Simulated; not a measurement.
# Quasiparticle gap of GeAs (P-1)

How far does one-shot GW move the LDA gap of GeAs (P-1)?

Calculated with an electronic-structure code; LDA, then G0W0 on it, plane waves, PAW.

### 1. Set-up

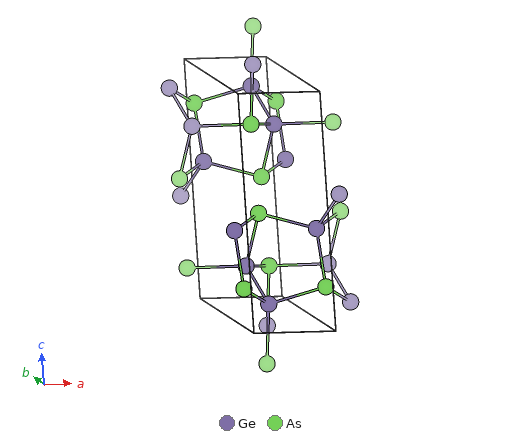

The cell as given, slightly off an axis (germanium purple, arsenic green). Some periodic images of atoms are drawn too.

The start is a structure from the Materials Project. The default PAW set here is soft_2. Its files were made with PBE.

### 2. Relaxation

The structure is relaxed first.

This step: DFT, LDA, plane waves, PAW.

Contents of input.yaml:

```yaml
crystal:
  lattice:
    - [3.7876454951, 0.0, 0.0]
    - [1.8879958099, 8.2553302253, 0.0]
    - [0.0043951071, 2.5853590647, 9.476720367]
  atoms:
    - { symbol: Ge, position: [0.26012058, 0.47968253, 0.20910105] }
    - { symbol: Ge, position: [0.73987942, 0.52031747, 0.79089895] }
    - { symbol: Ge, position: [0.36822467, 0.26156511, 0.08083018] }
    - { symbol: Ge, position: [0.63177533, 0.73843489, 0.91916982] }
    - { symbol: Ge, position: [0.93181358, 0.13501562, 0.40940991] }
    - { symbol: Ge, position: [0.06818642, 0.86498438, 0.59059009] }
    - { symbol: As, position: [0.66232193, 0.67574102, 0.17751843] }
    - { symbol: As, position: [0.33767807, 0.32425898, 0.82248157] }
    - { symbol: As, position: [0.96076789, 0.07492988, 0.17437521] }
    - { symbol: As, position: [0.03923211, 0.92507012, 0.82562479] }
    - { symbol: As, position: [0.34634184, 0.3065708, 0.45300434] }
    - { symbol: As, position: [0.65365816, 0.6934292, 0.54699566] }
kpoints:
  mp_grid: { grid: [6, 4, 2] }
hamiltonian:
  xc: lda
scf:
  occupations: { method: fermi_dirac, width: 0.02 }
relax:
  f_tol: 0.01
  max_steps: 80
  cell: {}
output:
  write_density: true
  write_potential: true
  elf: true
  volumetric_format: npy
```

Command:

```sh
$ dft run input.yaml --threads 3 --pin off --max-ram 92160MiB --backend cuda --events-out ev --progress --plain --runs-dir out --devices 1 --max-vram 13GiB
```

Numbers of over 12 decimals in the logs are rounded to 6 here.

The log of the run:

```text
GPUs: using 1 of 1 available (devices: 1).
Engine: dft, x86_64-unknown-linux-gnu
Pseudopotentials: kind: paw
Pseudopotential: Ge, paw, valence charge 14, recommended cutoff 420 eV (normal), Ge.paw
Pseudopotential: As, paw, valence charge 15, recommended cutoff 420 eV (normal), As.paw
Functional definition: SPW92
  exchange = slater_x
  correlation = pw_c
device memory: the entry about to start is reckoned to put 5.2 GiB on a device that reports 71.5 GiB free (of which the cap on the GPU budget leaves the run 13.0 GiB)
GPU FFT provider: cuFFT
GPU libraries: cuBLAS 13.8.2, cuFFT 12.4.0, cuSOLVER 12.3.4
Crystal: 12 atoms, lattice volume = 296.321 Å³
Basis set: ecut = 420 eV, 5821 PW (Γ)
Bands: 105, of which v1, the nominal top of the filled ones, is band 87 counted from 1 (86 counted from 0)
Symmetry: 2 space group operations
Space group: P-1 (ITA 2), of the structure as read, at distance tolerance 6.7e-5 Å
k-points: 28 of 48
Non-local potential: Ge, projectors of the file, l = 0: 2, l = 1: 2, l = 2: 3, l = 3: 1
Non-local potential: As, projectors of the file, l = 0: 2, l = 1: 2, l = 2: 3, l = 3: 1
PAW form: soft (Blöchl's): semilocal exchange-correlation on the pseudo side does not see the compensation charge
PAW frozen core: Ge, regenerated for the run's functional, and the local potential with it (the file was generated under x = pbe(κ = 0.804, μ = 0.219515), c = pbe(β = 0.066725))
PAW frozen core: As, regenerated for the run's functional, and the local potential with it (the file was generated under x = pbe(κ = 0.804, μ = 0.219515), c = pbe(β = 0.066725))
PAW one-centre angular grid: Ge, 590 points (default); XC on 64 Gauss nodes
PAW one-centre angular grid: As, 590 points (default); XC on 64 Gauss nodes
Initial density: superposition of atomic densities (neutral atoms: chi_scale 0, normalization atom), corrected by the library's trained network
Initial wavefunctions: pseudopotential atomic-orbital guess
GPU buffer pool allocated for 116640 grid points (all kernels)
GPU transforms: local potential and band sums: pruned to the plane-wave sphere, on 25×60×72
Functional: x = slater, c = lda
SCF iter   1: F=—  HF=-53936.255616 eV  |F-HF|=—  |Δ(HF+E_count)|=         —  Δρ=5.03e-3  dr2=5.38e-2  ethr=1.77e-3  ⟨swp⟩=6.1  Hψ=10433  notcnv=0  defer=21
preconditioner: auto → Resta (q_TF=auto, 2.497 Å⁻¹)  ε∞=4.1  [insulator: Δε(μ)=0.444 eV  Ē_g=9.044 eV  σ=0.020 eV  W_gap=1.00  n_scr=74 (ndim 8)  ℏωp=15.9 eV  f_vac=0.097  D(μ)=0.00/eV (n_scr^D=0)  ε∞_Penn≈4.1]
SCF iter   2: F=—  HF=-53936.237593 eV  |F-HF|=—  |Δ(HF+E_count)|=   1.80e-2  Δρ=2.63e-3  dr2=1.23e-2  ethr=3.09e-5  ⟨swp⟩=3.0  Hψ=5130  notcnv=0  defer=337
SCF iter   3: F=—  HF=-53936.234894 eV  |F-HF|=—  |Δ(HF+E_count)|=   2.70e-3  Δρ=6.25e-4  dr2=9.52e-4  ethr=7.09e-6  ⟨swp⟩=2.0  Hψ=3335  notcnv=0  defer=337
SCF iter   4: F=—  HF=-53936.234873 eV  |F-HF|=—  |Δ(HF+E_count)|=   2.16e-5  Δρ=1.50e-4  dr2=1.06e-4  ethr=5.47e-7  ⟨swp⟩=2.0  Hψ=4759  notcnv=0  defer=337
SCF iter   5: F=—  HF=-53936.234488 eV  |F-HF|=—  |Δ(HF+E_count)|=   3.84e-4  Δρ=6.42e-5  dr2=1.64e-5  ethr=6.08e-8  ⟨swp⟩=2.0  Hψ=4759  notcnv=0  defer=337
SCF iter   6: F=—  HF=-53936.234939 eV  |F-HF|=—  |Δ(HF+E_count)|=   4.51e-4  Δρ=1.47e-5  dr2=1.07e-6  ethr=9.45e-9  ⟨swp⟩=2.0  Hψ=3100  notcnv=0  defer=337
SCF iter   7: F=—  HF=-53936.234939 eV  |F-HF|=—  |Δ(HF+E_count)|=   3.23e-7  Δρ=3.91e-6  dr2=1.44e-7  ethr=6.17e-10  ⟨swp⟩=2.0  Hψ=5039  notcnv=0  defer=337
SCF iter   8: F=-53936.234939 eV  HF=-53936.234939 eV  |F-HF|=3.35e-10  |Δ(HF+E_count)|=   3.08e-8  Δρ=1.35e-6  dr2=7.01e-9  ethr=5.75e-11  ⟨swp⟩=9.9  Hψ=22784  notcnv=0
SCF 1 converged in 8 iterations: F = -53936.234939 eV  dr2 = 7.01e-9
  greatest PAW one-centre occupation: 0.999 electrons in one spin orbital (limit 2), on the As atom at site 7 (counted from 0), in its partial waves of l = 2
relax step   1: F+E_penalty+E_count = -53936.23493921 eV  Δ(F+E_penalty+E_count) = +0.000e0 eV  max|allowed force component| = 6.556e-2 eV/Å  Δτ_max = 0.0000 Å  P = -2.045 GPa  Ω = 296.321 Å³  (8 SCF iters, dr2 threshold 1.00e-7 eV, accepted)
[... from here on, the SCF cycles and remarks between the steps are left out ...]
relax step   2: F+E_penalty+E_count = -53936.38927002 eV  Δ(F+E_penalty+E_count) = -1.543e-1 eV  max|allowed force component| = 2.570e-1 eV/Å  Δτ_max = 0.1574 Å  P = +0.419 GPa  Ω = 270.073 Å³  energy of the carried Pulay correction = +4.832e-3 eV  (7 SCF iters, dr2 threshold 1.20e-6 eV, accepted)
relax step   3: F+E_penalty+E_count = -53936.49885542 eV  Δ(F+E_penalty+E_count) = -1.096e-1 eV  max|allowed force component| = 1.647e-1 eV/Å  Δτ_max = 0.0916 Å  P = +0.736 GPa  Ω = 262.950 Å³  energy of the carried Pulay correction = +6.221e-3 eV  (6 SCF iters, dr2 threshold 1.20e-6 eV, accepted)
relax step   4: F+E_penalty+E_count = -53936.55825777 eV  Δ(F+E_penalty+E_count) = -5.940e-2 eV  max|allowed force component| = 5.895e-2 eV/Å  Δτ_max = 0.1044 Å  P = +0.231 GPa  Ω = 258.650 Å³  energy of the carried Pulay correction = +7.077e-3 eV  (7 SCF iters, dr2 threshold 1.20e-6 eV, accepted)
relax step   5: F+E_penalty+E_count = -53936.56488714 eV  Δ(F+E_penalty+E_count) = -6.629e-3 eV  max|allowed force component| = 2.632e-2 eV/Å  Δτ_max = 0.0317 Å  P = -0.125 GPa  Ω = 261.057 Å³  energy of the carried Pulay correction = +6.597e-3 eV  (5 SCF iters, dr2 threshold 1.14e-6 eV, accepted)
relax step   6: F+E_penalty+E_count = -53936.56532381 eV  Δ(F+E_penalty+E_count) = -4.367e-4 eV  max|allowed force component| = 3.804e-3 eV/Å  Δτ_max = 0.0074 Å  P = +0.005 GPa  Ω = 260.893 Å³  energy of the carried Pulay correction = +6.629e-3 eV  (5 SCF iters, dr2 threshold 7.40e-8 eV, accepted)
relax step   7: F+E_penalty+E_count = -53936.56534402 eV  Δ(F+E_penalty+E_count) = -2.021e-5 eV  max|allowed force component| = 2.658e-3 eV/Å  Δτ_max = 0.0011 Å  P = +0.001 GPa  Ω = 260.905 Å³  energy of the carried Pulay correction = +6.627e-3 eV  (5 SCF iters, dr2 threshold 9.39e-9 eV, accepted)
relax step   8: F+E_penalty+E_count = -53936.55982290 eV  Δ(F+E_penalty+E_count) = +5.521e-3 eV  max|allowed force component| = 2.637e-3 eV/Å  Δτ_max = 0.0000 Å  P = -0.003 GPa  Ω = 260.905 Å³  stress off target by 2.92e-2 GPa  SCF on the basis re-selected at this cell (its energy is not comparable with the rows above)  (6 SCF iters)
basis re-selected at this cell: Δ(F+E_penalty+E_count) = +5.521e-3 eV, ΔP = -0.004 GPa vs the last step (what re-selecting the basis moved, of the pressure what is left beyond the Pulay correction that the steps carried, after the strain that the cell walked since its last selection, with what the two solves' SCF thresholds leave and, on support functions, any second-order correction that the steps lacked; it is no measure of the basis error at this ecutwfc). The dense FFT grid was sized anew with the basis: this SCF ran on 27×54×64 points, the steps before it on 27×60×72, so part of this shift can come from that change (see relax.cell in the input reference). [rest of the remark cut]
SCF converged after 6 iterations
Free energy (F): -53936.559823 eV
Harris-Foulkes:  -53936.559823 eV  (|F-HF|=7.28e-11)
Internal energy: -53936.559675 eV  (E = F + TS)
E sigma→0 (E₀):  -53936.559749 eV
Entropy (-TS):   -0.000148 eV (-0.012 meV/atom)
Fermi energy:    9.438927 eV
--- Per-component energies (eV) ---
  E_band       = -2341.284417
  E_kinetic    = 1295.114537
  E_local      = -25043.326426  (includes V_loc(G=0)·N_el)
  E_nonlocal   = -1463.714841
  E_hartree    = 12137.899021
  E_xc         = -928.067851
  E_vxc        = -871.919444  (∫ρ·V_xc dr)
  E_paw        = -22165.828377  (= ΣΔE_a)
  E_vpaw       = -533.238370  (= ΣTr[D̂ρ^β])
  E_aug_tail   = 0.001700  (compensation charges beyond the density's cutoff)
  E_ewald      = -17792.538776
  E_core_change = 23.901338  (= ΣΔE_core)
  E_smearing   = -0.000148  (= −TS)
  E_closure    = -0.000000  (closes the sum)
  Σ components = -53936.559823   (vs F -53936.559823, Δ=0.00e0)
--- Forces (eV/Å), atoms counted from 1 ---
  atom   1  Ge     0.00015503     0.00105621    -0.00144688
  atom   2  Ge    -0.00015503    -0.00105621     0.00144688
  atom   3  Ge    -0.00007617    -0.00093969     0.00263724
  atom   4  Ge     0.00007617     0.00093969    -0.00263724
  atom   5  Ge     0.00010535     0.00051596     0.00059737
  atom   6  Ge    -0.00010535    -0.00051596    -0.00059737
  atom   7  As     0.00001361     0.00043510    -0.00073680
  atom   8  As    -0.00001361    -0.00043510     0.00073680
  atom   9  As    -0.00005249    -0.00067806    -0.00012084
  atom  10  As     0.00005249     0.00067806     0.00012084
  atom  11  As    -0.00006751    -0.00089927    -0.00175885
  atom  12  As     0.00006751     0.00089927     0.00175885
  max |Σ_I F_I| component: 0.00e0 eV/Å
--- Stress (GPa, compression-positive) ---
        0.011788       0.001749      -0.000434
        0.001749       0.003738      -0.010575
       -0.000434      -0.010575      -0.025810
  P = ⅓ Tr σ = -0.0034 GPa (-0.034 kbar)
--- Band table (eV; the first three rows and the last of 28) ---
  k-point 0: bands = [... 83 lower, 7.6641, 7.8013, 8.0263, 8.3552, 10.1331, 10.6772, 11.1419, 11.5118, ... 14 higher]
  k-point 1: bands = [... 83 lower, 7.9717, 8.0608, 8.3131, 8.4067, 10.1107, 10.2790, 10.3693, 10.9079, ... 14 higher]
  k-point 2: bands = [... 83 lower, 8.1251, 8.2402, 8.2692, 8.8526, 10.0779, 10.3807, 10.4478, 11.1160, ... 14 higher]
  k-point 27: bands = [... 83 lower, 7.1734, 7.7635, 8.3144, 8.3368, 9.7671, 10.0763, 10.1122, 11.0895, ... 14 higher]
--- Relaxed structure (7 steps of the walk, 7 accepted, 1 SCFs on fresh bases) ---
  F+E_penalty+E_count = -53936.55982290 eV   max|allowed force component| = 2.637e-3 eV/Å   (the final SCF, on the basis selected at the relaxed cell)
  cell:  # Å, volume = 260.9049 Å³
    - [3.809961, 0.00138953, -0.00121814]
    - [1.902148, 7.418588336675, -0.394315]
    - [0.00232165, 1.871140, 9.132376]
  atoms:
    - { symbol: Ge, position: [0.251018, 0.497858, 0.214935] }
    - { symbol: Ge, position: [0.748982, 0.502142, 0.785065] }
    - { symbol: Ge, position: [0.375891, 0.248271, 0.073426] }
    - { symbol: Ge, position: [0.624109, 0.751729, 0.926574] }
    - { symbol: Ge, position: [0.930720, 0.138598, 0.410853] }
    - { symbol: Ge, position: [0.069280, 0.861402, 0.589147] }
    - { symbol: As, position: [0.646043, 0.707728, 0.191332] }
    - { symbol: As, position: [0.353957, 0.292272, 0.808668] }
    - { symbol: As, position: [0.972992, 0.054110, 0.162413] }
    - { symbol: As, position: [0.027008, 0.945890, 0.837587] }
    - { symbol: As, position: [0.334667, 0.330715, 0.460748] }
    - { symbol: As, position: [0.665333, 0.669285, 0.539252] }
```

Wall time 23 s (1 × NVIDIA H100 80GB HBM3 (shared by 6 runs) with 3 threads of AMD EPYC 7R13 (Zen 3), shared host); peak memory 1.1 GiB; 29 s of CPU time.

The steps of the relaxation:

```
step  energy less that of the first step (eV)  largest force component (eV/Å)  pressure (GPa)  volume (Å³)
   1                                   0.0000                          0.0656           -2.05       296.32
   2                                  -0.1543                          0.2570            0.42       270.07
   3                                  -0.2639                          0.1647            0.74       262.95
   4                                  -0.3233                          0.0590            0.23       258.65
   5                                  -0.3299                          0.0263           -0.12       261.06
   6                                  -0.3304                          0.0038            0.00       260.89
   7                                  -0.3304                          0.0027            0.00       260.90
  8*                                  -0.3249                          0.0026            0.00       260.90
```

Relaxation steps marked * repeat the geometry before them on a plane-wave basis chosen anew for their cell, so energy and pressure can jump there.

The run keeps the 2 symmetry operations that it works with, so distortions that break them were not tested.

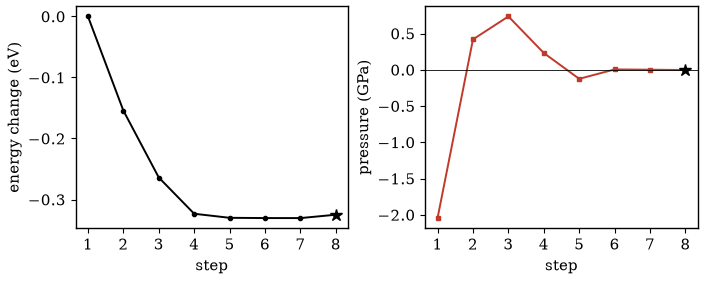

Energy and pressure along the relaxation. Stars mark steps on a basis chosen anew.

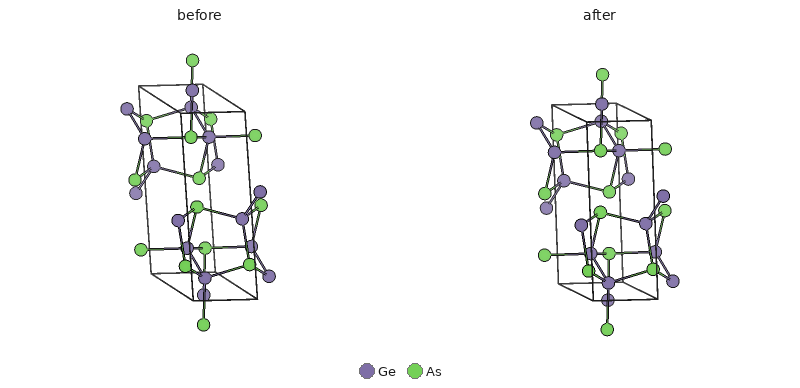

Before and after, at one scale.

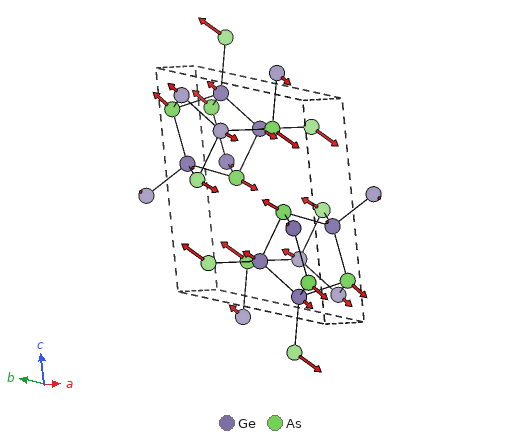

Displacements in the relaxation, exaggerated, measured against the changing cell; the longest in the cell stands for 0.29 Å. Some periodic images of atoms are drawn too.

```
     cell as run  before  after   change
           a (Å)   3.788  3.810   +0.6 %
           b (Å)   8.468  7.669   -9.4 %
           c (Å)   9.823  9.322   -5.1 %
           α (°)   75.13  81.73   +8.8 %
           β (°)   89.97  90.00   +0.0 %
           γ (°)   77.12  75.62   -1.9 %
volume (Å³/atom)   24.69  21.74  -12.0 %
```

The atoms that moved most (Å, as changes of fractional coordinates times the final cell):

```
atom      dx      dy      dz  length
 As7  -0.001   0.263   0.114   0.287
 As8   0.001  -0.263  -0.114   0.287
As10  -0.007   0.177   0.101   0.204
 As9   0.007  -0.177  -0.101   0.204
As11   0.001   0.194   0.061   0.203
As12  -0.001  -0.194  -0.061   0.203
 Ge2   0.000  -0.146  -0.046   0.153
 Ge1   0.000   0.146   0.046   0.153
```

The program's warnings for this run: band table not solved further.

### 3. The LDA band structure

Levels along a band path and on the mesh show where this functional puts the band edges.

Contents of input.yaml:

```yaml
crystal:
  lattice:
    - [3.809960537, 0.001389526, -0.0012181437]
    - [1.9021475307, 7.4185883367, -0.3943153868]
    - [0.0023216536, 1.8711395419, 9.1323759766]
  atoms:
    - { symbol: Ge, position: [0.2510184794, 0.4978583377, 0.2149353356] }
    - { symbol: Ge, position: [0.7489815206, 0.5021416623, 0.7850646644] }
    - { symbol: Ge, position: [0.3758913918, 0.2482705518, 0.0734264158] }
    - { symbol: Ge, position: [0.6241086082, 0.7517294482, 0.9265735842] }
    - { symbol: Ge, position: [0.9307196347, 0.1385984007, 0.4108530784] }
    - { symbol: Ge, position: [0.0692803653, 0.8614015993, 0.5891469216] }
    - { symbol: As, position: [0.6460427981, 0.7077281778, 0.191331586] }
    - { symbol: As, position: [0.3539572019, 0.2922718222, 0.808668414] }
    - { symbol: As, position: [0.972992444, 0.0541104297, 0.1624129269] }
    - { symbol: As, position: [0.027007556, 0.9458895703, 0.8375870731] }
    - { symbol: As, position: [0.3346671312, 0.3307145391, 0.460748272] }
    - { symbol: As, position: [0.6653328688, 0.6692854609, 0.539251728] }
kpoints:
  mp_grid: { grid: [6, 6, 4] }
  band_path:
    path:
      - [[0.0, 0.0, 0.0], [0.5, 0.0, 0.0]]
      - [[0.0, 0.0, 0.5], [0.0, 0.0, 0.0], [0.0, -0.5, 0.0]]
      - [[-0.5, -0.5, -0.5], [0.0, 0.0, 0.0], [0.0, -0.5, -0.5]]
      - [[-0.5, -0.5, 0.0], [0.0, 0.0, 0.0], [0.5, 0.0, -0.5]]
    npoints: 10
hamiltonian:
  xc: lda
scf:
  occupations: { method: fermi_dirac, width: 0.02 }
  n_extra_bands: 8
output:
  eigenvalues: true
  write_density: true
  write_potential: true
  elf: true
  volumetric_format: npy
```

The log of the run:

```text
[...]
GPUs: using 1 of 1 available (devices: 1).
[...]
GPU FFT provider: cuFFT
GPU libraries: cuBLAS 13.8.2, cuFFT 12.4.0, cuSOLVER 12.3.4
Crystal: 12 atoms, lattice volume = 260.905 Å³
Basis set: ecut = 420 eV, 5125 PW (Γ)
Bands: 95, of which v1, the nominal top of the filled ones, is band 87 counted from 1 (86 counted from 0)
Symmetry: 2 space group operations
[...]
k-points: 76 of 144
[...]
GPU buffer pool allocated for 93312 grid points (all kernels)
[...]
SCF iter   1: F=—  HF=-53936.630018 eV  |F-HF|=—  |Δ(HF+E_count)|=         —  Δρ=5.02e-3  dr2=3.82e-2  ethr=1.77e-3  ⟨swp⟩=6.1  Hψ=26556  notcnv=0
[...]
SCF iter   8: F=-53936.610228 eV  HF=-53936.610228 eV  |F-HF|=2.93e-9  |Δ(HF+E_count)|=   4.25e-8  Δρ=1.76e-6  dr2=1.26e-8  ethr=5.75e-11  ⟨swp⟩=7.1  Hψ=23451  notcnv=0
SCF 1 converged in 8 iterations: F = -53936.610228 eV  dr2 = 1.26e-8
[...]
NSCF: frozen V_eff on 74 k-points
SCF converged after 8 iterations
Free energy (F): -53936.610228 eV
[...]
Internal energy: -53936.610178 eV  (E = F + TS)
E sigma→0 (E₀):  -53936.610203 eV
Entropy (-TS):   -0.000050 eV (-0.004 meV/atom)
Fermi energy:    9.438866 eV
[...]
--- Band table (eV; the first three rows and the last of 76) ---
  k-point 0: bands = [... 83 lower, 7.6649, 7.7994, 8.0251, 8.3516, 10.1303, 10.6771, 11.1401, 11.5108, ... 4 higher]
  k-point 1: bands = [... 83 lower, 7.8676, 7.9852, 8.2113, 8.4756, 10.2077, 10.3303, 10.9436, 11.1972, ... 4 higher]
  k-point 2: bands = [... 83 lower, 7.9715, 8.0602, 8.3120, 8.4030, 10.1121, 10.2767, 10.3699, 10.9083, ... 4 higher]
  k-point 75: bands = [... 83 lower, 7.1734, 7.7624, 8.3130, 8.3346, 9.7662, 10.0737, 10.1143, 11.0878, ... 4 higher]
```

It took 21 s on 1 × NVIDIA H100 80GB HBM3 (shared by 6 runs) with 3 threads; peak memory 1.5 GiB; 42 s of CPU time.

In the SCF lines HF is the Harris–Foulkes energy and dr2 the Hartree energy of the density residual, in eV; the loop may stop once dr2 is under the threshold and the program's other checks hold. Hψ counts applications of the Hamiltonian.

This step gave:

```yaml
filled_bands: 87
gap: 0.1612 eV
valence_top_at: T_2
conduction_bottom_at: T_2
least_direct_gap: 0.1612 eV
```

Over mesh and path the gap is 0.161 eV, direct, at k = (0.000, -0.500, -0.500).

The electronic bands at the labelled points (eV, zero at the top of the highest nominally filled band):

```
     point  band 84  band 85  band 86  band 87  band 88  band 89  band 90  band 91
         Γ    -1.69    -1.56    -1.33    -1.01     0.77     1.32     1.78     2.15
         X    -2.52    -2.25    -2.12    -1.73     0.67     1.38     1.44     1.58
 jump to Y    -1.39    -1.30    -1.05    -0.96     0.75     0.92     1.01     1.55
         Γ    -1.69    -1.56    -1.33    -1.01     0.77     1.32     1.78     2.15
         Z    -1.20    -0.92    -0.40    -0.12     0.40     0.72     1.10     1.33
jump to R2    -2.18    -1.60    -1.05    -1.02     0.41     0.72     0.76     1.73
         Γ    -1.69    -1.56    -1.33    -1.01     0.77     1.32     1.78     2.15
        T2    -1.25    -0.87    -0.36     0.00     0.16     0.67     0.73     1.24
jump to U2    -2.52    -2.25    -2.12    -1.73     0.67     1.38     1.44     1.58
         Γ    -1.69    -1.56    -1.33    -1.01     0.77     1.32     1.78     2.15
        V2    -2.18    -1.60    -1.05    -1.02     0.41     0.72     0.76     1.73
```

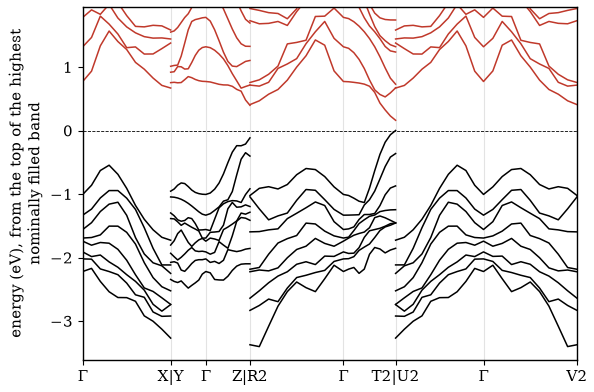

Electronic bands along the path; lines of filled and empty bands in two colours.

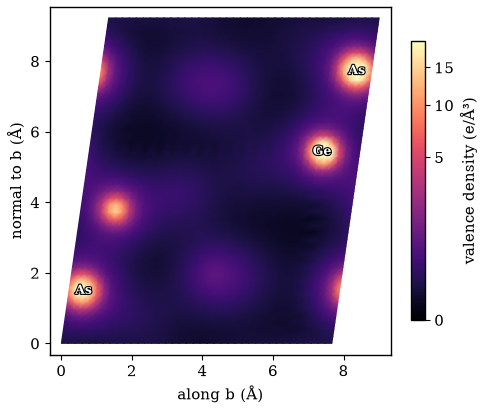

Valence density in the bc plane at fractional x = 0.027, with atoms of Ge and As within 0.2 Å of it. It is the smooth field of the valence electrons, not physical close to the nuclei. The colour scale is stretched toward low values.

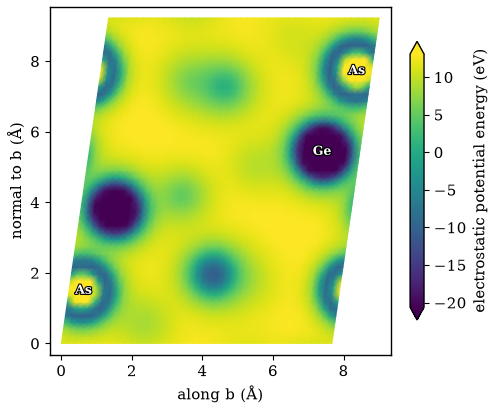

Electrostatic potential energy in the bc plane at fractional x = 0.027, with atoms of Ge and As within 0.2 Å of it. With pseudopotentials it is smooth inside the atoms' cores, unlike the true potential.

(Part 1 of 3 ends here.)

[Paths, hosts, dates, memory and timing lines, banners, echoed tables and standing remarks are left out of the program output.]

[Logs are printed without paths, hosts, clocks, repeated set-up lines and the standing remarks that a program may print on its own settings, such as how far it seeks lower states.]

[Runs of the session that timed out or met a known fault of the program may be left out.]

[Cells called generated may have been cut or substituted from an entry of the Crystallography Open Database or the Materials Project.]

[Hosts, paths, dates, database ids (printed as entryN), source tags and the programs' standing remarks are cut or masked in the printed files.]

[Where an RPA ε∞ is given, it is that of the G0W0 mesh and is not shown converged in it. Names of k-points follow the symmetry that the program found, which can be lower than the space group named. Band edges on a path are those of the sampled points; other points can move an edge, and change direct to indirect where valleys lie close.]

[Hybrid gaps are those of their k-mesh and are not shown converged in it.]
